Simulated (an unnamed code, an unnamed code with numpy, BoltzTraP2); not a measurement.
## AgBr: electron mobility, acoustic against temperature, fitted and tested on a withheld row

System: AgBr, 1 Ag and 1 Br in the cell, space group F-43m. Cell as run: a = 4.263, b = 4.263, c = 4.263 Å, angles 60.0, 60.0, 60.0°, 2 atoms. From the study “What limits the mobility in AgBr”.

Method: DFT LDA, scalar-relativistic, plane waves, PAW (unnamed code). Settings shared by all rows: cutoff 420 eV. The relaxation-time mobilities include in-scattering, computed again from the inputs after a first pass without it. The continuum model cannot tell whether a carrier traps itself on a few atoms, as holes do in many halides and oxides. Two models stand side by side: the polaron model dresses the carrier and counts polar modes alone, while the relaxation-time model keeps the bare mass and adds acoustic and impurity scattering, so their mobilities need not agree. Hellwarth's formula also reads low where kT is well under the phonon energy, by about 3kT/2ħω. These are closed-form models on parabolic, isotropic bands, good for trends.

Models at n = N_ionised = 1e16 cm^-3; no intervalley or optical deformation scattering.

The table, with one value held back:

```csv
temperature (K),"electron mobility, acoustic (cm²/Vs)"
100,267000
150,146000
200,94900
300,51700
400,33600
500,?
700,14500
```

What electron mobility, acoustic should the row at temperature = 500 K hold? Fit a suitable law to the other rows.

**Law.** Phonon-limited mobilities often follow a power of the temperature over a limited range, a straight line of ln μ against ln T. Only rows from 200 K up are used. In symbols, ln μ = c0 + c1 ln T, with electron mobility, acoustic in cm²/Vs.

**Fit.** Least squares on 4 rows: the means are 5.88617 for ln T and 10.5795 for ln μ; the sums about the means are Sxx = 0.832076 and Sxy = -1.24778. So c1 = Sxy/Sxx = -1.4996 and c0 = 10.5795 − c1 × 5.88617 = 19.406.

```csv
temperature (K),ln T,ln μ,computed,fit,computed − fit
200,5.2983,11.4606,94900,94908.6,-8.6
300,5.7038,10.8532,51700,51667.4,32.6
400,5.9915,10.4223,33600,33561.9,38.1
700,6.5511,9.5819,14500,14501.0,-1.0
```

The exponent is c1 = -1.5, so μ goes as T^-1.5 over this range. This recovers the T^(−3/2) law that the deformation-potential formula has built in.

**Prediction.** At temperature = 500 K, ln T = 6.2146, the fit gives ln μ = 10.0866, so the law predicts 24018.6 cm²/Vs. The computed value is 24000 cm²/Vs, 18.6 below the prediction (0.1 % of it). The row lies between fitted rows, so this is an interpolation.

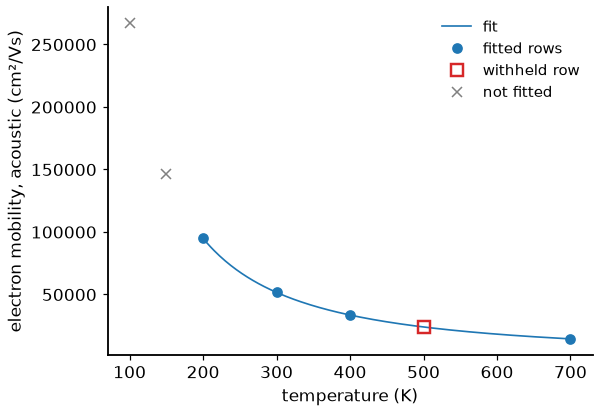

The rows, the fitted law and the withheld row.

Measured cost of this study's runs, whether or not they are used above (LDA, AgBr, 2 atoms), all on 2 threads of Arm Neoverse V2, shared host:

| program | run | k-mesh | cutoff | dense mesh | runs | wall time |
| --- | --- | --- | --- | --- | --- | --- |
| unnamed code | SCF | 6×6×6 | 420 eV | – | 1 | 1.3 s |
| unnamed code | cell relaxation | 8×8×8 | 420 eV | – | 3 | 2.9 to 7.6 s each |
| unnamed code | SCF | 8×8×8 | 420 eV | – | 1 | 32 s |
| unnamed code | SCF, dense-mesh levels and bands, from a saved state | 8×8×8 | 420 eV | 20×20×20 | 1 | 12 s |
| unnamed code | SCF and states at listed k-points, from a saved state | 8×8×8 | 420 eV | – | 1 | 5.6 s |
| BoltzTraP2 | BoltzTraP2 interpolation and integration | – | – | 20×20×20 | 1 | 4.5 s |
| unnamed code | SCF and states at listed k-points | 6×6×6 | 420 eV | – | 4 | 1.2 to 2 s each |
| unnamed code | relaxation of atoms and states at listed k-points | 6×6×6 | 420 eV | – | 2 | 6.7 to 6.9 s each |
| unnamed code | DFPT phonons | 8×8×8 | 420 eV | – | 1 | 35 s |

[Launcher and loader lines and one remark on files are left out of these logs.]

[Logs are printed without paths, hosts, clocks, repeated set-up lines and the standing remarks that a program may print on its own settings, such as how far it seeks lower states.]

[Hosts, paths, dates, database ids (printed as entryN), source tags and the programs' standing remarks are cut or masked in the printed files.]
